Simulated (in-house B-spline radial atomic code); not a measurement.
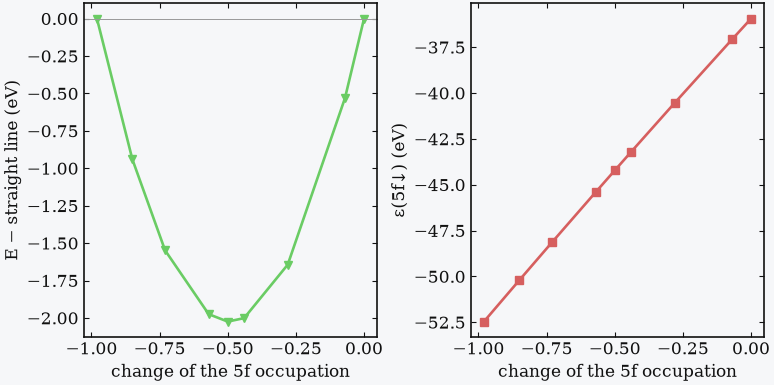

Level of theory: scalar-relativistic (spin-free one-electron X2C) M06-L, spin-polarised, spherical fractional occupations, Fermi nucleus, basis-set limit. Computed with an in-house B-spline radial code. The occupation of the 5f shell is varied from No with charge +3.98 ([Rn] 5f12.02 (5f: 7 up, 5.02 down)) to No³⁺ ([Rn] 5f13 (high spin)), with spherical fractional occupations. The plot shows the total energy less the straight line between the end points, and the eigenvalue of 5f↓.

Question: What does the shape say about the method?

Answer: The curve is convex (below the straight line), with the largest deviation among the points computed, −2.02 eV, at -0.5. The eigenvalue, which is the slope of the energy (Janak's theorem), moves from −52.5 eV at -0.98 to −35.9 eV at 0. Convexity is the mark of the delocalisation error, which puts fractional charges too low; for p, d and f shells the spherical spreading of the fraction adds to it. One end point is itself fractional, so the deviation from the line between whole numbers would be larger.

Cost: 9 timed runs behind this needed 2 to 2.2 s of wall time each (median 2 s), on one thread (processor not recorded).
